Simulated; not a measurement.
# SiNH2 (doublet): wave-function methods side by side at distance Si1–N2 = 4.502 Å, cc-pVTZ, part 2 of 2

Gaussian basis; cc-pVTZ, core rule «outside noble gas», up to 6 orbitals frozen. The steps go on from the part before.

### 6 CCSDT(Q) on ROHF

Input file in.yaml:

```yaml
crystal:
  periodic: [false, false, false]
  atoms:
    - {symbol: Si, position_ang: [0.000000, 0.000000, 3.661032]}
    - {symbol: N, position_ang: [0.000000, 0.000000, -0.840968]}
    - {symbol: H, position_ang: [0.000000, 0.834992, -1.410032]}
    - {symbol: H, position_ang: [0.000000, -0.834993, -1.410032]}
basis:
  gaussian: {orbitals: cc-pVTZ}
magnetization: {spin_polarized: false, initial_magnetization: 1}
correlation: {method: ccsdt_q, electrons: outside_noble_gas}
```

The run is started by

```bash
> dft run in.yaml --threads 2 --pin off --events-out ev --progress --plain --max-ram 16896MiB --backend cuda --devices 0, --max-vram 18GiB
```

Output, shortened:

```text
Functional definition: HF
  name "HF"
  cite "Fock, Z. Phys. 61, 126 (1930) doi:10.1007/BF01340294"
  parent pbe
[...]
1054 factors; integrals over basis functions are off by at most 1.8e-7 eV
[...]
mean field -9370.98051885 eV, -344.3771821890 hartree, gradient 7.4e-7 eV, S^2 0.750000; 23 other end points of the search recorded, 0 dependent functions left out
[...]
determinant -9370.98051885 eV, -344.3771821890 hartree, with singles and doubles -9379.39953316 eV, -344.6865752583 hartree
determinant -9370.97565188 eV, -344.3770033313 hartree, with singles and doubles -9379.39496758 eV, -344.6864074763 hartree
determinant -9370.81501023 eV, -344.3710998594 hartree, with singles and doubles -9379.28847601 eV, -344.6824939833 hartree
determinant -9369.11643409 eV, -344.3086783375 hartree, with singles and doubles -9377.54194028 eV, -344.6183099790 hartree
[...]
determinant -9370.81501023 eV, -344.3710998594 hartree, with singles and doubles -9379.20242213 eV, -344.6793315614 hartree
determinant -9367.76882189 eV, -344.2591545028 hartree, with singles and doubles -9380.26653362 eV, -344.7184369377 hartree
unrestricted determinant -9372.79120168 eV, -344.4437235557 hartree, S^2 1.7735
6 core orbitals not correlated: weight in the atoms' cores, before any rotation towards them, 1.000 or more for the frozen orbitals, at most 0.000 for the correlated occupied ones
reference -9367.76882202 eV, -344.2591545074 hartree; 6, 5 occupied and 80, 81 virtual orbitals, 1054 factors
second order -10.90847100 eV of doubles, -0.08102594 eV of singles
cycle   1  -12.49771524 eV  change   -3.5e-6 eV  update   5.3e-2
[...]
cycle  63  -12.75686694 eV  change    1.2e-7 eV  update   4.1e-7
perturbative correction -0.02051792 eV, -0.0007540195 hartree
WARN: the results are in doubt because among natural orbitals the method converges to other amplitudes
Total energy: -9380.54620688 eV, -344.7287147402 hartree
In doubt: among natural orbitals the method converges to other amplitudes
```

Wall time 37 s (1 × H100 (card shared with other runs) with 2 threads of AMD EPYC 7R13, shared host); peak host memory 1.2 GiB.

From the report: correlation -12.7774 eV; T1 0.353; largest double amplitude 0.14. The program marks this result as in doubt; its last lines say why.

### 7 CCSDT(Q) on UHF

in.yaml: that of step 6 with these lines changed.

```diff
@@ -9,3 +9,3 @@
   gaussian: {orbitals: cc-pVTZ}
-magnetization: {spin_polarized: false, initial_magnetization: 1}
+magnetization: {spin_polarized: true, initial_magnetization: 1}
 correlation: {method: ccsdt_q, electrons: outside_noble_gas}
```

The command is unchanged.

Output, shortened:

```text
Functional definition: HF
  name "HF"
  cite "Fock, Z. Phys. 61, 126 (1930) doi:10.1007/BF01340294"
  parent pbe
[...]
1054 factors; integrals over basis functions are off by at most 1.8e-7 eV
[...]
mean field -9372.79120168 eV, -344.4437235557 hartree, gradient 3.5e-6 eV, S^2 1.773514; 37 other end points of the search recorded, 0 dependent functions left out
determinant -9372.79120168 eV, -344.4437235557 hartree, with singles and doubles -9380.37935209 eV, -344.7225829397 hartree
determinant -9372.71131218 eV, -344.4407876706 hartree, with singles and doubles -9380.30660610 eV, -344.7199095740 hartree
determinant -9372.70916183 eV, -344.4407086467 hartree, with singles and doubles -9380.30461094 eV, -344.7198362531 hartree
determinant -9372.50890563 eV, -344.4333493670 hartree, with singles and doubles -9380.04137416 eV, -344.7101624801 hartree
[...]
determinant -9372.42505508 eV, -344.4302679162 hartree, with singles and doubles -9379.89699692 eV, -344.7048567142 hartree
determinant -9372.42463538 eV, -344.4302524927 hartree, with singles and doubles -9379.89712509 eV, -344.7048614245 hartree
determinant -9372.42224779 eV, -344.4301647502 hartree, with singles and doubles -9379.89486943 eV, -344.7047785306 hartree
6 core orbitals not correlated: weight in the atoms' cores, before any rotation towards them, 1.000 or more for the frozen orbitals, at most 0.000 for the correlated occupied ones
reference -9372.79120168 eV, -344.4437235557 hartree; 6, 5 occupied and 80, 81 virtual orbitals, 1054 factors
second order -6.52960114 eV of doubles, -0.00000000 eV of singles
cycle   1  -7.19348179 eV  change   -6.6e-1 eV  update   7.4e-2
[...]
cycle  37  -7.73862688 eV  change    3.4e-7 eV  update   1.2e-6
perturbative correction -0.00672868 eV, -0.0002472744 hartree
Total energy: -9380.53655724 eV, -344.7283601225 hartree
```

Wall time 25 s (1 × H100 (card shared with other runs) with 2 threads of AMD EPYC 7R13, shared host); peak host memory 1.1 GiB.

From the report: ⟨S²⟩ of the determinant 1.774 (pure doublet: 0.75); correlation -7.7454 eV; T1 0.009; largest double amplitude 0.10. The determinant of CCSDT(Q) (⟨S²⟩ 1.77) is far from a pure spin state, so its energy mixes those of several spin states; high orders of coupled cluster remove much of that, low ones don't.

### 8 CASSCF and NEVPT2, 3 electrons in 3 orbitals

in.yaml: that of step 7 with these lines changed.

```diff
@@ -9,3 +9,3 @@
   gaussian: {orbitals: cc-pVTZ}
-magnetization: {spin_polarized: true, initial_magnetization: 1}
-correlation: {method: ccsdt_q, electrons: outside_noble_gas}
+magnetization: {spin_polarized: false, initial_magnetization: 1}
+correlation: {method: sc_nevpt2, electrons: outside_noble_gas, active_space: {window: {electrons: 3, orbitals: 3}}}
```

Same command.

Output, shortened:

```text
Functional definition: HF
  name "HF"
  cite "Fock, Z. Phys. 61, 126 (1930) doi:10.1007/BF01340294"
  parent pbe
[...]
542 factors; integrals over basis functions are off by at most 5.7e-4 eV
[...]
mean field -9370.98049445 eV, -344.3771812922 hartree, gradient 1.8e-6 eV, S^2 0.750000; 21 other end points of the search recorded, 0 dependent functions left out
reference -9370.98049445 eV, -344.3771812922 hartree; 12, 11 occupied and 80, 81 virtual orbitals, 542 factors
state -9372.54301124 eV, -344.4346027251 hartree
state -9372.54301124 eV, -344.4346027251 hartree; corrected -9379.38528779 eV, -344.6860517504 hartree
Total energy: -9379.38528779 eV, -344.6860517504 hartree
```

Run time: 3.7 s. Hardware: 1 × H100 (card shared with other runs) with 2 threads of AMD EPYC 7R13, shared host; peak host memory 0.82 GiB.

From the report: 5 determinants; active occupations 1.01, 1.00, 0.99.

### 9 CASSCF and NEVPT2, 11 electrons in 10 orbitals

in.yaml: that of step 8 with these lines changed.

```diff
@@ -10,2 +10,2 @@
 magnetization: {spin_polarized: false, initial_magnetization: 1}
-correlation: {method: sc_nevpt2, electrons: outside_noble_gas, active_space: {window: {electrons: 3, orbitals: 3}}}
+correlation: {method: sc_nevpt2, electrons: outside_noble_gas, active_space: {window: {electrons: 11, orbitals: 10}, shells: [{species: H, l: s, shell: 1}, {species: "N", l: s, shell: 2}, {species: "N", l: p, shell: 2}, {species: Si, l: s, shell: 3}, {species: Si, l: p, shell: 3}]}}
```

Launched as before.

Output, shortened:

```text
Functional definition: HF
  name "HF"
  cite "Fock, Z. Phys. 61, 126 (1930) doi:10.1007/BF01340294"
  parent pbe
[...]
1054 factors; integrals over basis functions are off by at most 1.8e-7 eV
[...]
mean field -9370.98051885 eV, -344.3771821890 hartree, gradient 7.4e-7 eV, S^2 0.750000; 20 other end points of the search recorded, 0 dependent functions left out
reference -9370.98051885 eV, -344.3771821890 hartree; 12, 11 occupied and 80, 81 virtual orbitals, 1054 factors
state -9374.19668065 eV, -344.4953739550 hartree
state -9374.19668065 eV, -344.4953739550 hartree; corrected -9379.18502377 eV, -344.6786921837 hartree
Total energy: -9379.18502377 eV, -344.6786921837 hartree
Checks for a lower state left out: starts, orbital_swaps
```

Run time: 9 s. Hardware: 1 × H100 (card shared with other runs) with 2 threads of AMD EPYC 7R13, shared host; peak host memory 0.82 GiB.

From the report: 13,328 determinants; active occupations 2.00, 1.98, 1.98, 1.96, 1.01, 1.00, 0.99, 0.04, 0.02, 0.02.

### 10 Natural occupations

Natural occupations of the CASSCF valence state about the gap (report; correlated orbitals 2 to 10): 1.979, 1.977, 1.960, 1.014, 1.000, 0.986, 0.040, 0.024, 0.022. The count of effectively unpaired electrons, Σ n²(2 − n)², is 3.02; a single determinant of this spin has 1.

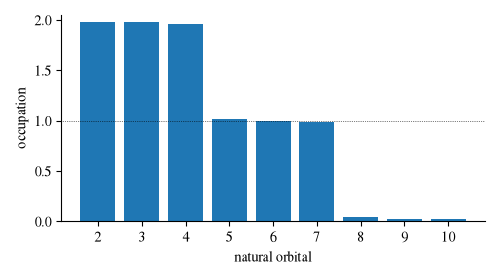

Natural occupations of the CASSCF valence state.

### 11 Misses and costs

The yardstick is UCCSDT(Q), where the cluster series has nearly closed. Rows without a time are mean-field rows or come out of runs for another level: lower rungs of the coupled-cluster runs, CASSCF and MRCISD of the multireference runs, or the Hartree-Fock search.

Differences are taken before rounding.

```
        method  energy from the lowest ROHF (meV)  from UCCSDT(Q) (meV)   time
           UHF                           -1810.7               +7745.4       
          RMP2                           -7777.7               +1778.3       
          UMP2                           -8340.3               +1215.8       
         RCCSD                           -9286.0                +270.1       
         UCCSD                           -9301.3                +254.8       
      RCCSD(T)                           -9794.2                -238.2   13 s
      UCCSD(T)                           -9518.2                 +37.9   16 s
       BCCD(T)                           -9515.2                 +40.8    9 s
        RCCSDT                           -9545.2                 +10.9       
        UCCSDT                           -9549.3                  +6.7       
     RCCSDT(Q)                           -9565.7                  -9.6   37 s
     UCCSDT(Q)                           -9556.1                     0   25 s
   CASSCF pair                           -1562.5               +7993.5       
   NEVPT2 pair                           -8404.8               +1151.3  3.7 s
CASSCF valence                           -3216.2               +6339.9       
NEVPT2 valence                           -8204.5               +1351.5    9 s
```

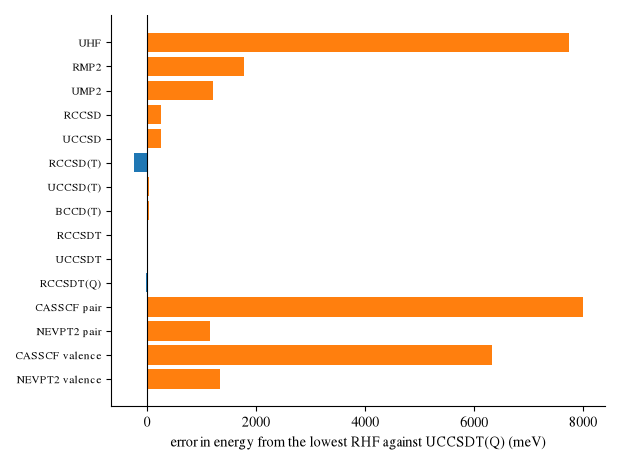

Error of each method against UCCSDT(Q).

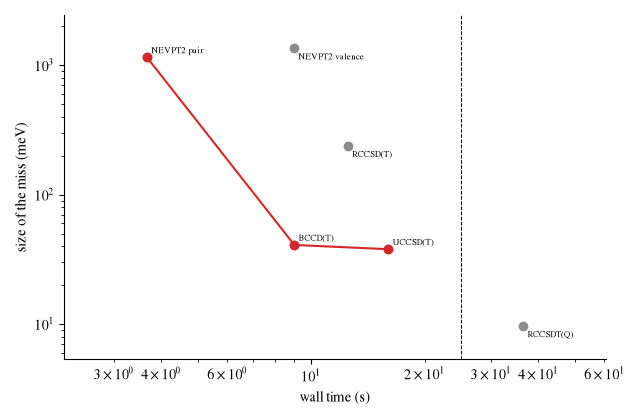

Miss against cost. Red marks the levels that no quicker level drawn beats (of those quicker than the yardstick), and the dashed line is the time of UCCSDT(Q). Times are from a shared host.

Left out of the table: ROHF (another determinant or state than the rows shown).

The program flags RCCSD(T), BCCD(T), RCCSDT(Q) as in doubt (see the logs), so those rows may rest on another solution.

### 12 Results

The summary covers parts 1 to 2.

```
                         quantity                                         value
    UCCSDT(Q) from the ROHF energy                                    -9.5561 eV
              RMP2 from UCCSDT(Q)                                   +1778.3 meV
              UMP2 from UCCSDT(Q)                                   +1215.8 meV
             RCCSD from UCCSDT(Q)                                    +270.1 meV
          RCCSD(T) from UCCSDT(Q)                                    -238.2 meV
          UCCSD(T) from UCCSDT(Q)                                     +37.9 meV
         RCCSDT(Q) from UCCSDT(Q)                                      -9.6 meV
       NEVPT2 pair from UCCSDT(Q)                                   +1151.3 meV
    NEVPT2 valence from UCCSDT(Q)                                   +1351.5 meV
levels within 1 kcal/mol (43 meV)  UCCSD(T), BCCD(T), RCCSDT, UCCSDT, RCCSDT(Q)
                    T1 diagnostic                                         0.354
   effectively unpaired electrons                                          3.02
```

In words: RCCSD(T) lands -238.2 meV from the yardstick (2.5 % of the correlation energy). CCSD(T) misses by -238.2 meV on the restricted determinant and by +37.9 meV on the unrestricted one; the two need not hold the same state or core. The occupations show strong static correlation (3.0 unpaired electrons where one determinant has 1). Of the multireference levels listed NEVPT2 pair comes nearest in total energy (+1151.3 meV), which doesn't show that its space is the better one. Coupled cluster took another determinant than the lowest Hartree-Fock one. These misses are within one basis, not against nature; the frozen cores of restricted and unrestricted runs differ, which can shift their rows.

UCCSD(T) reaches 37.9 meV from the reference in 16 s, where UCCSDT(Q) took 25 s; the quickest level in the cost chart, NEVPT2 pair, takes 3.7 s and misses by 1151.3 meV.
